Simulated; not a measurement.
# CsGdS2: molecular dynamics (part 1 of 6)

System: CsGdS2 (disordered cell, 16 atoms in the cell).
Method: DFT PBEsol, scalar-relativistic, plane waves, PAW, spin-polarised.

The structure derives from an entry of the Crystallography Open Database. It belongs to a series of runs on one base structure; here: quench, thermostat set-point from 1870 to 300 K. Figures and captions count atoms from 1; the log counts them from 0 in places.

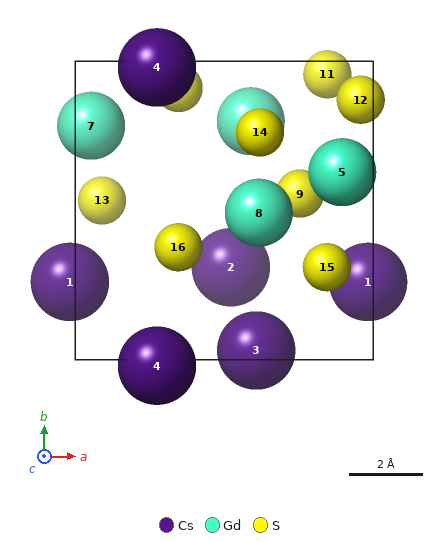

Figure 1. The structure as given in the input (spheres-only view of the cell of the calculation, along the c axis; atoms are numbered from 1 in the order of the input). An atom can appear more than once, as a periodic image.

The input:
```yaml
crystal:
  lattice:
    - [8.2239435206, 0.0, 0.0]
    - [0.0, 8.2239435206, 0.0]
    - [0.0, 0.0, 8.2239435206]
  atoms:
    - { symbol: Cs, position: [0.9824621364, 0.2606387632, 0.4863151796] }
    - { symbol: Cs, position: [0.5221838428, 0.3097636148, 0.2380225497] }
    - { symbol: Cs, position: [0.6072437128, 0.0306702702, 0.5963897711] }
    - { symbol: Cs, position: [0.2745747546, 0.9798137274, 0.9248343187] }
    - { symbol: Gd, position: [0.8957717252, 0.6285634753, 0.9079972828], spin: 7.58 }
    - { symbol: Gd, position: [0.5890418495, 0.799538894, 0.2197350561], spin: 7.58 }
    - { symbol: Gd, position: [0.0536140651, 0.7844303813, 0.3953216709], spin: 7.58 }
    - { symbol: Gd, position: [0.6159971585, 0.4928248626, 0.7609162435], spin: 7.58 }
    - { symbol: S, position: [0.7540954257, 0.5570961343, 0.4864390597] }
    - { symbol: S, position: [0.3471076845, 0.9109260445, 0.3654109243] }
    - { symbol: S, position: [0.8457544428, 0.9569388372, 0.1904937701] }
    - { symbol: S, position: [0.957770133, 0.8716280219, 0.6900257348] }
    - { symbol: S, position: [0.0902105818, 0.5338262646, 0.1491382083] }
    - { symbol: S, position: [0.6197780283, 0.7619833371, 0.9222290389] }
    - { symbol: S, position: [0.8440835854, 0.3100615122, 0.8367297076] }
    - { symbol: S, position: [0.3464520662, 0.3769317298, 0.7827933179] }
basis:
  ecutwfc: 420
kpoints:
  mp_grid: { grid: [1, 1, 1] }
hamiltonian:
  xc: pbesol
scf:
  occupations: { method: gaussian, width: 0.1 }
  lower_state_search: "off"
  convergence: { dr2_threshold: 1.0e-06 }
output:
  forces: true
  stress: true
  eigenvalues: true
  populations: true
magnetization:
  spin_polarized: true
md:
  timestep: 3.0
  n_steps: 240
  ensemble: nvt_langevin
  friction: 0.04
  temperature: 1870
  initial_velocities: maxwell_boltzmann
  seed: 610371
  temperature_schedule: [{ n_steps: 240, end_temperature: 300 }]
```

Launch command:
```bash
dft run input.yaml --threads 8 --pin off --max-ram 14336MiB --backend cpu --events-out ev --progress --plain --runs-dir out
```

The program's output:
```
Warning: md: disabling space-group detection — thermal motion breaks the input geometry's symmetry, so no spatial operation reduces the k-mesh or symmetrises the density; time reversal is kept, so that k and −k are solved as one point where they differ and the mesh holds both, and exact exchange and, on two spinor components, a DFT+U term hold to it where the run has them: on two components no moment then forms, and a state that bears one, which a typed moment (crystal.atoms[].spin; refused beside efield: under a hybrid functional) reaches, can lie lower, under hf by electronvolts; crystal.symmetry.detect: false (a key that needs symmetry detection or time reversal refuses this as the deck is read) with time_reversal: false beside it drops time reversal too
Warning: scf.convergence.dr2_threshold = 1e-6 eV is looser than this run's default, which is 1e-7 eV or tighter. The error in the forces grows as the threshold's square root, so leave the key out unless less accurate forces are enough
Warning: output.stress: scf.convergence.dr2_threshold = 1e-6 eV is looser than the 1.6e-9 eV advised for a printed stress (1e-10 eV for each atom of the cell: 16). What an SCF threshold leaves in a stress goes as its square root, and in the free energy as the threshold itself, and one threshold admits the most on a small cell: of the crystals measured, under no hybrid functional and no lock of the moments, on runs that ended without the residual-converged pass, on stresses that held no estimate of that error, the worst erred by over 100 MPa in a component at 1e-7 eV an atom and by under 5 at 1e-10. Set scf.convergence.dr2_threshold to 1.6e-9 eV or tighter. The threshold is an SCF's pass mark: one that does not reach it within its budget of iterations ends unconverged, or closes short of it on a stop that the run arms, and scf.convergence.dr2_threshold's page says what that costs each kind of run
Gd: projections on atomic orbitals take those of the free atom [Kr 4d10] 4f7 5s2 5p6 5d1 6s2, of charge +0.00 (hamiltonian.pseudopotentials.projection_atoms); the dataset's partial waves leave at most 2.5e-4 of an orbital's norm unspanned inside its sphere
Engine: dft, aarch64-unknown-linux-gnu
Pseudopotentials: kind: paw
Pseudopotential: Cs, paw, valence charge 9, recommended cutoff 420 eV (normal), Cs.paw
Pseudopotential: Gd, paw, valence charge 18, recommended cutoff 420 eV (normal), Gd.paw
Pseudopotential: S, paw, valence charge 6, recommended cutoff 420 eV (normal), S.paw
Functional definition: PBEsol
  exchange = pbesol_x
  correlation = pbesol_c
Crystal: 16 atoms, lattice volume = 556.212 Å³
Basis set: ecut = 420 eV, 10827 PW (Γ), exchange–correlation on 120×120×120 points (8 copies of the dense FFT grid, shifted against one another)
Bands: 112, of which v1, the nominal top of the filled ones, is band 78 counted from 1 (77 counted from 0)
Symmetry: 1 space group operations
k-points: 1
Non-local potential: Cs, projectors of the file, l = 0: 3, l = 1: 2, l = 2: 2, l = 3: 2
Non-local potential: Gd, projectors of the file, l = 0: 3, l = 1: 2, l = 2: 2, l = 3: 3
Non-local potential: S, projectors of the file, l = 0: 2, l = 1: 2, l = 2: 2
PAW form: soft (Blöchl's): semilocal exchange-correlation on the pseudo side does not see the compensation charge
PAW frozen core: Cs, regenerated for the run's functional, and the local potential with it (the file was generated under x = pbe(κ = 0.804, μ = 0.2195149727645171), c = pbe(β = 0.06672455060314922))
PAW frozen core: Gd, regenerated for the run's functional, and the local potential with it (the file was generated under x = pbe(κ = 0.804, μ = 0.2195149727645171), c = pbe(β = 0.06672455060314922))
PAW frozen core: S, regenerated for the run's functional, and the local potential with it (the file was generated under x = pbe(κ = 0.804, μ = 0.2195149727645171), c = pbe(β = 0.06672455060314922))
PAW one-centre angular grid: Cs, 194 points (default); XC on 64 Gauss nodes
PAW one-centre angular grid: Gd, 590 points (default); XC on 64 Gauss nodes
PAW one-centre angular grid: S, 110 points (default); XC on 64 Gauss nodes
Initial density: superposition of atomic densities (chi_scale 0.1, normalization cell, long waves kept (reshape's long-wave potential 0.09 eV rms))
Starting moments: Σ|m| = 30.32 μB on 4 of 16 sites
Initial wavefunctions: pseudopotential atomic-orbital guess
Functional: x = pbesol(κ = 0.804, μ = 0.12345679012345678), c = pbesol(β = 0.046)
SCF iter   1: F=—  HF=-66350.123275 eV  |F-HF|=—  |Δ(HF+E_count)|=         —  Δρ=1.49e-1 (↑1.14e-1 ↓1.49e-1)  dr2=3.59e2  dr2_m=4.30e1  M=22.638 μB ∫|m|=23.067 μB  β_m=0.04  ethr=3.10e-3  ⟨swp⟩=8.5  Hψ=968  notcnv=0
Mixer restart at iter 1: flushing history
preconditioner: auto → Kerker (q_TF=auto, 2.207 Å⁻¹)  [metal: Δε(μ)=0.031 eV  Ē_g=6.898 eV  σ=0.100 eV  W_gap=0.18  n_scr=92 (ndim 8)  ℏωp=17.0 eV  f_vac=0.013  D(μ)=42.30/eV (n_scr^D=460)]
spin=Collinear: Kerker preconditioning applied to the charge; magnetization (m = ρ↑ − ρ↓) channel mixes plain (no charge-response kernel on spin).
SCF iter   2: F=—  HF=-66347.848808 eV  |F-HF|=—  |Δ(HF+E_count)|=    2.27e0  Δρ=1.06e-1 (↑1.06e-1 ↓1.06e-1)  dr2=2.36e1  dr2_m=5.51e1  M=27.997 μB ∫|m|=28.707 μB  β_m=0.14  ethr=3.10e-3  ⟨swp⟩=3.5  Hψ=471  notcnv=0  defer=26
Mixer restart at iter 2: flushing history
preconditioner: auto → Resta (q_TF=auto, 2.207 Å⁻¹)  ε∞=6.9  [insulator: Δε(μ)=0.181 eV  Ē_g=6.995 eV  σ=0.100 eV  W_gap=0.79  n_scr=92 (ndim 8)  ℏωp=17.0 eV  f_vac=0.012  D(μ)=6.77/eV (n_scr^D=26)  ε∞_Penn≈6.9]
spin=Collinear: Resta preconditioning applied to the charge; magnetization (m = ρ↑ − ρ↓) channel mixes plain (no charge-response kernel on spin).
SCF iter   3: F=—  HF=-66347.551243 eV  |F-HF|=—  |Δ(HF+E_count)|=   2.98e-1  Δρ=1.02e-1 (↑9.28e-2 ↓1.02e-1)  dr2=1.40e1  dr2_m=4.72e1  M=28.000 μB ∫|m|=28.905 μB  β_m=0.23  ethr=3.10e-3  ⟨swp⟩=1.5  Hψ=281  notcnv=0  defer=26
Mixer restart at iter 3: flushing history
SCF iter   4: F=—  HF=-66346.747699 eV  |F-HF|=—  |Δ(HF+E_count)|=   8.04e-1  Δρ=8.49e-2 (↑7.30e-2 ↓8.49e-2)  dr2=1.03e1  dr2_m=3.09e1  M=28.000 μB ∫|m|=28.899 μB  β_m=0.41  ethr=3.10e-3  ⟨swp⟩=1.5  Hψ=293  notcnv=0  defer=26
Mixer restart at iter 4: flushing history
SCF iter   5: F=—  HF=-66344.982084 eV  |F-HF|=—  |Δ(HF+E_count)|=    1.77e0  Δρ=5.64e-2 (↑4.51e-2 ↓5.64e-2)  dr2=7.07e0  dr2_m=1.25e1  M=28.000 μB ∫|m|=28.705 μB  β_m=0.73  ethr=3.10e-3  ⟨swp⟩=2.5  Hψ=426  notcnv=0  defer=25
Mixer restart at iter 5: flushing history
SCF iter   6: F=—  HF=-66343.667668 eV  |F-HF|=—  |Δ(HF+E_count)|=    1.31e0  Δρ=2.27e-2 (↑1.49e-2 ↓2.27e-2)  dr2=4.02e0  dr2_m=1.42e0  M=28.000 μB ∫|m|=28.440 μB  β_m=1.00  ethr=3.10e-3  ⟨swp⟩=2.5  Hψ=357  notcnv=0  defer=25
SCF iter   7: F=—  HF=-66347.068561 eV  |F-HF|=—  |Δ(HF+E_count)|=    3.40e0  Δρ=5.45e-3 (↑3.62e-3 ↓5.45e-3)  dr2=6.29e-1  dr2_m=3.69e-2  M=28.000 μB ∫|m|=28.337 μB  β_m=0.30  ethr=2.57e-3  ⟨swp⟩=3.0  Hψ=390  notcnv=0  defer=26
Mixer restart at iter 7: flushing history
spin-set hold released at iteration 7 (site moments contracting): the magnetisation degrees of freedom join the quasi-Newton model from the next iteration; the mixer history was flushed
SCF iter   8: F=—  HF=-66351.205469 eV  |F-HF|=—  |Δ(HF+E_count)|=    4.14e0  Δρ=4.12e-3 (↑2.60e-3 ↓4.12e-3)  dr2=3.76e-1  dr2_m=2.00e-2  M=28.000 μB ∫|m|=28.381 μB  β_m=0.65  ethr=4.03e-4  ⟨swp⟩=2.0  Hψ=353  notcnv=0  defer=26
SCF iter   9: F=—  HF=-66355.475924 eV  |F-HF|=—  |Δ(HF+E_count)|=    4.27e0  Δρ=7.85e-3 (↑4.24e-3 ↓7.85e-3)  dr2=1.01e0  dr2_m=3.26e-2  M=28.000 μB ∫|m|=28.323 μB  β_m=0.49  ethr=2.41e-4  ⟨swp⟩=4.0  Hψ=478  notcnv=0  defer=29
SCF iter  10: F=—  HF=-66355.175236 eV  |F-HF|=—  |Δ(HF+E_count)|=   3.01e-1  Δρ=1.50e-3 (↑1.15e-3 ↓1.50e-3)  dr2=5.87e-2  dr2_m=1.36e-3  M=28.000 μB ∫|m|=28.464 μB  β_m=0.58  ethr=2.41e-4  ⟨swp⟩=3.5  Hψ=493  notcnv=0  defer=29
SCF iter  11: F=—  HF=-66355.177478 eV  |F-HF|=—  |Δ(HF+E_count)|=   2.24e-3  Δρ=7.41e-4 (↑5.92e-4 ↓7.41e-4)  dr2=2.09e-2  dr2_m=3.38e-4  M=28.000 μB ∫|m|=28.435 μB  β_m=0.62  ethr=3.76e-5  ⟨swp⟩=2.0  Hψ=388  notcnv=0  defer=29
SCF iter  12: F=—  HF=-66355.180421 eV  |F-HF|=—  |Δ(HF+E_count)|=   2.94e-3  Δρ=3.95e-4 (↑3.76e-4 ↓3.95e-4)  dr2=8.43e-3  dr2_m=2.96e-5  M=28.000 μB ∫|m|=28.457 μB  β_m=0.69  ethr=1.34e-5  ⟨swp⟩=2.0  Hψ=354  notcnv=0  defer=29
SCF iter  13: F=—  HF=-66355.183598 eV  |F-HF|=—  |Δ(HF+E_count)|=   3.18e-3  Δρ=1.62e-4 (↑1.48e-4 ↓1.62e-4)  dr2=1.95e-3  dr2_m=2.52e-6  M=28.000 μB ∫|m|=28.452 μB  β_m=0.84  ethr=5.40e-6  ⟨swp⟩=2.0  Hψ=275  notcnv=0  defer=29
SCF iter  14: F=—  HF=-66355.185569 eV  |F-HF|=—  |Δ(HF+E_count)|=   1.97e-3  Δρ=2.08e-4 (↑1.34e-4 ↓2.08e-4)  dr2=9.57e-4  dr2_m=1.21e-5  M=28.000 μB ∫|m|=28.451 μB  β_m=0.63  ethr=1.25e-6  ⟨swp⟩=2.0  Hψ=394  notcnv=0  defer=29
SCF iter  15: F=—  HF=-66355.186022 eV  |F-HF|=—  |Δ(HF+E_count)|=   4.53e-4  Δρ=4.32e-5 (↑3.77e-5 ↓4.32e-5)  dr2=7.36e-5  dr2_m=1.32e-6  M=28.000 μB ∫|m|=28.454 μB  β_m=0.76  ethr=6.14e-7  ⟨swp⟩=2.0  Hψ=381  notcnv=0  defer=29
SCF iter  16: F=—  HF=-66355.186086 eV  |F-HF|=—  |Δ(HF+E_count)|=   6.39e-5  Δρ=2.95e-5 (↑1.84e-5 ↓2.95e-5)  dr2=2.21e-5  dr2_m=5.90e-7  M=28.000 μB ∫|m|=28.455 μB  β_m=0.88  ethr=4.72e-8  ⟨swp⟩=2.0  Hψ=350  notcnv=0  defer=29
SCF iter  17: F=—  HF=-66355.186107 eV  |F-HF|=—  |Δ(HF+E_count)|=   2.09e-5  Δρ=2.74e-5 (↑2.41e-5 ↓2.74e-5)  dr2=1.84e-5  dr2_m=1.25e-7  M=28.000 μB ∫|m|=28.454 μB  β_m=0.67  ethr=1.41e-8  ⟨swp⟩=2.0  Hψ=348  notcnv=0  defer=29
SCF iter  18: F=—  HF=-66355.186103 eV  |F-HF|=—  |Δ(HF+E_count)|=   3.59e-6  Δρ=1.17e-5 (↑7.48e-6 ↓1.17e-5)  dr2=2.98e-6  dr2_m=3.93e-8  M=28.000 μB ∫|m|=28.454 μB  β_m=0.59  ethr=1.18e-8  ⟨swp⟩=2.0  Hψ=346  notcnv=0  defer=29
SCF iter  19: F=-66355.186103 eV  HF=-66355.186104 eV  |F-HF|=1.36e-7  |Δ(HF+E_count)|=   2.21e-7  Δρ=5.18e-6 (↑4.13e-6 ↓5.18e-6)  dr2=7.85e-7  dr2_m=1.39e-8  M=28.000 μB ∫|m|=28.454 μB  ethr=6.41e-10  ⟨swp⟩=15.5  Hψ=1366  notcnv=0
SCF 1 converged in 19 iterations: F = -66355.186103 eV  dr2 = 7.85e-7
  greatest PAW one-centre occupation: 0.999 electrons in one spin orbital (limit 2), on the Gd atom at site 7 (counted from 0), in its partial waves of l = 0
md step     0: t =     0.00 fs  T =  1753.1 K (target 1870.0 K)  F+E_penalty+E_count = -66355.18610338 eV  E_kin = 3.625743 eV  P_inst = 1.8859 GPa  (19 SCF iters)
Initial density: handed on by an earlier stage of this run
Starting moments: Σ|m| = 30.32 μB on 4 of 16 sites; this step starts from the density that it was given
Initial wavefunctions: those handed on with the density
iter 1 solved again at ethr=1.39e-5 eV; its pass at ethr=3.10e-3 eV (dr2=2.17e-2 eV) is discarded
SCF iter   1: F=—  HF=-66355.242744 eV  |F-HF|=—  |Δ(HF+E_count)|=         —  Δρ=5.92e-3 (↑5.12e-3 ↓5.92e-3)  dr2=2.23e-2  dr2_m=1.53e-1  M=28.000 μB ∫|m|=28.453 μB  β_m=0.30  ethr=1.39e-5  ⟨swp⟩=3.0  Hψ=992  notcnv=0
preconditioner: auto → Resta (q_TF=auto, 2.207 Å⁻¹)  ε∞=6.2  [insulator: Δε(μ)=1.106 eV  Ē_g=7.464 eV  σ=0.100 eV  W_gap=1.00  n_scr=92 (ndim 8)  ℏωp=17.0 eV  f_vac=0.095  D(μ)=0.00/eV (n_scr^D=0)  ε∞_Penn≈6.2]
spin=Collinear: Resta preconditioning applied to the charge; magnetization (m = ρ↑ − ρ↓) channel mixes plain (no charge-response kernel on spin).
SCF iter   2: F=—  HF=-66355.263863 eV  |F-HF|=—  |Δ(HF+E_count)|=   2.11e-2  Δρ=4.25e-3 (↑3.71e-3 ↓4.25e-3)  dr2=8.35e-3  dr2_m=7.98e-2  M=28.000 μB ∫|m|=28.452 μB  β_m=0.65  ethr=1.39e-5  ⟨swp⟩=2.0  Hψ=253  notcnv=0
SCF iter   3: F=—  HF=-66355.291416 eV  |F-HF|=—  |Δ(HF+E_count)|=   2.76e-2  Δρ=5.93e-4 (↑4.06e-4 ↓5.93e-4)  dr2=6.47e-3  dr2_m=2.83e-4  M=28.000 μB ∫|m|=28.455 μB  β_m=0.52  ethr=5.35e-6  ⟨swp⟩=2.0  Hψ=413  notcnv=0
SCF iter   4: F=—  HF=-66355.289568 eV  |F-HF|=—  |Δ(HF+E_count)|=   1.85e-3  Δρ=1.26e-4 (↑1.08e-4 ↓1.26e-4)  dr2=3.47e-4  dr2_m=2.84e-5  M=28.000 μB ∫|m|=28.453 μB  β_m=0.60  ethr=4.14e-6  ⟨swp⟩=2.0  Hψ=400  notcnv=0
SCF iter   5: F=—  HF=-66355.290167 eV  |F-HF|=—  |Δ(HF+E_count)|=   5.99e-4  Δρ=3.43e-5 (↑3.21e-5 ↓3.43e-5)  dr2=5.00e-5  dr2_m=1.12e-6  M=28.000 μB ∫|m|=28.453 μB  β_m=0.72  ethr=2.22e-7  ⟨swp⟩=2.5  Hψ=358  notcnv=0
SCF iter   6: F=—  HF=-66355.290179 eV  |F-HF|=—  |Δ(HF+E_count)|=   1.20e-5  Δρ=2.83e-5 (↑2.27e-5 ↓2.83e-5)  dr2=2.52e-5  dr2_m=1.90e-7  M=28.000 μB ∫|m|=28.454 μB  β_m=0.65  ethr=3.21e-8  ⟨swp⟩=2.0  Hψ=359  notcnv=0
SCF iter   7: F=—  HF=-66355.290178 eV  |F-HF|=—  |Δ(HF+E_count)|=   1.16e-6  Δρ=1.31e-5 (↑1.13e-5 ↓1.31e-5)  dr2=7.47e-6  dr2_m=6.24e-8  M=28.000 μB ∫|m|=28.454 μB  β_m=0.69  ethr=1.62e-8  ⟨swp⟩=2.0  Hψ=359  notcnv=0
SCF iter   8: F=—  HF=-66355.290180 eV  |F-HF|=—  |Δ(HF+E_count)|=   1.91e-6  Δρ=4.64e-6 (↑4.25e-6 ↓4.64e-6)  dr2=1.34e-6  dr2_m=3.63e-9  M=28.000 μB ∫|m|=28.454 μB  β_m=0.74  ethr=4.79e-9  ⟨swp⟩=2.5  Hψ=346  notcnv=0
SCF iter   9: F=-66355.290180 eV  HF=-66355.290181 eV  |F-HF|=4.96e-7  |Δ(HF+E_count)|=   8.39e-7  Δρ=4.88e-6 (↑3.33e-6 ↓4.88e-6)  dr2=5.40e-7  dr2_m=5.77e-9  M=28.000 μB ∫|m|=28.454 μB  ethr=6.41e-10  ⟨swp⟩=10.5  Hψ=1085  notcnv=0
SCF 2 converged in 9 iterations: F = -66355.290180 eV  dr2 = 5.40e-7
[... from here on the iterations of each SCF are left out, up to the last one ...]
md step     1: t =     3.00 fs  T =  1809.8 K (target 1866.7 K)  F+E_penalty+E_count = -66355.29018003 eV  E_kin = 3.742917 eV  P_inst = 1.8923 GPa  (9 SCF iters)
[... from here on the SCF iterations and repeated set-up lines of each step are left out, up to the last step ...]
SCF 3 converged in 9 iterations: F = -66355.374480 eV  dr2 = 3.71e-7
md step     2: t =     6.00 fs  T =  1844.6 K (target 1860.2 K)  F+E_penalty+E_count = -66355.37448033 eV  E_kin = 3.814913 eV  P_inst = 1.9553 GPa  (9 SCF iters)
SCF 4 converged in 8 iterations: F = -66355.411180 eV  dr2 = 9.30e-7
md step     3: t =     9.00 fs  T =  1977.7 K (target 1853.6 K)  F+E_penalty+E_count = -66355.41117986 eV  E_kin = 4.090247 eV  P_inst = 2.1030 GPa  (8 SCF iters)
SCF 5 converged in 9 iterations: F = -66355.436339 eV  dr2 = 3.36e-7
md step     4: t =    12.00 fs  T =  1727.6 K (target 1847.1 K)  F+E_penalty+E_count = -66355.43633896 eV  E_kin = 3.572893 eV  P_inst = 2.1276 GPa  (9 SCF iters)
SCF 6 converged in 9 iterations: F = -66355.493390 eV  dr2 = 4.87e-7
md step     5: t =    15.00 fs  T =  1650.9 K (target 1840.6 K)  F+E_penalty+E_count = -66355.49338974 eV  E_kin = 3.414413 eV  P_inst = 2.2187 GPa  (9 SCF iters)
SCF 7 converged in 9 iterations: F = -66355.569805 eV  dr2 = 5.48e-7
md step     6: t =    18.00 fs  T =  1934.3 K (target 1834.0 K)  F+E_penalty+E_count = -66355.56980469 eV  E_kin = 4.000361 eV  P_inst = 2.4329 GPa  (9 SCF iters)
SCF 8 converged in 9 iterations: F = -66355.600677 eV  dr2 = 5.01e-7
md step     7: t =    21.00 fs  T =  2109.7 K (target 1827.5 K)  F+E_penalty+E_count = -66355.60067741 eV  E_kin = 4.363285 eV  P_inst = 2.6121 GPa  (9 SCF iters)
SCF 9 converged in 9 iterations: F = -66355.610025 eV  dr2 = 5.51e-7
md step     8: t =    24.00 fs  T =  2074.6 K (target 1820.9 K)  F+E_penalty+E_count = -66355.61002456 eV  E_kin = 4.290655 eV  P_inst = 2.7222 GPa  (9 SCF iters)
SCF 10 converged in 9 iterations: F = -66355.625393 eV  dr2 = 5.78e-7
md step     9: t =    27.00 fs  T =  1860.2 K (target 1814.4 K)  F+E_penalty+E_count = -66355.62539257 eV  E_kin = 3.847273 eV  P_inst = 2.7797 GPa  (9 SCF iters)
SCF 11 converged in 8 iterations: F = -66355.674095 eV  dr2 = 7.91e-7
md step    10: t =    30.00 fs  T =  1866.2 K (target 1807.9 K)  F+E_penalty+E_count = -66355.67409459 eV  E_kin = 3.859623 eV  P_inst = 2.9071 GPa  (8 SCF iters)
SCF 12 converged in 9 iterations: F = -66355.777525 eV  dr2 = 3.41e-7
md step    11: t =    33.00 fs  T =  2057.7 K (target 1801.3 K)  F+E_penalty+E_count = -66355.77752460 eV  E_kin = 4.255615 eV  P_inst = 3.0208 GPa  (9 SCF iters)
SCF 13 converged in 9 iterations: F = -66355.888378 eV  dr2 = 3.28e-7
md step    12: t =    36.00 fs  T =  2051.6 K (target 1794.8 K)  F+E_penalty+E_count = -66355.88837822 eV  E_kin = 4.242975 eV  P_inst = 3.0709 GPa  (9 SCF iters)
SCF 14 converged in 9 iterations: F = -66355.958876 eV  dr2 = 5.40e-7
md step    13: t =    39.00 fs  T =  1847.2 K (target 1788.2 K)  F+E_penalty+E_count = -66355.95887615 eV  E_kin = 3.820222 eV  P_inst = 3.1465 GPa  (9 SCF iters)
SCF 15 converged in 8 iterations: F = -66355.947658 eV  dr2 = 8.99e-7
md step    14: t =    42.00 fs  T =  1658.0 K (target 1781.7 K)  F+E_penalty+E_count = -66355.94765810 eV  E_kin = 3.428930 eV  P_inst = 3.2990 GPa  (8 SCF iters)
SCF 16 converged in 8 iterations: F = -66355.910939 eV  dr2 = 9.59e-7
md step    15: t =    45.00 fs  T =  1886.3 K (target 1775.1 K)  F+E_penalty+E_count = -66355.91093873 eV  E_kin = 3.901072 eV  P_inst = 3.6461 GPa  (8 SCF iters)
SCF 17 converged in 9 iterations: F = -66355.868043 eV  dr2 = 2.51e-7
```

Time and hardware: the PBEsol dynamics run behind this (16 atoms in its input) took 13 min of wall time on 8 threads of Arm Neoverse N1, with a peak memory of 1 GiB. The host was shared with other jobs. The program was a development build.
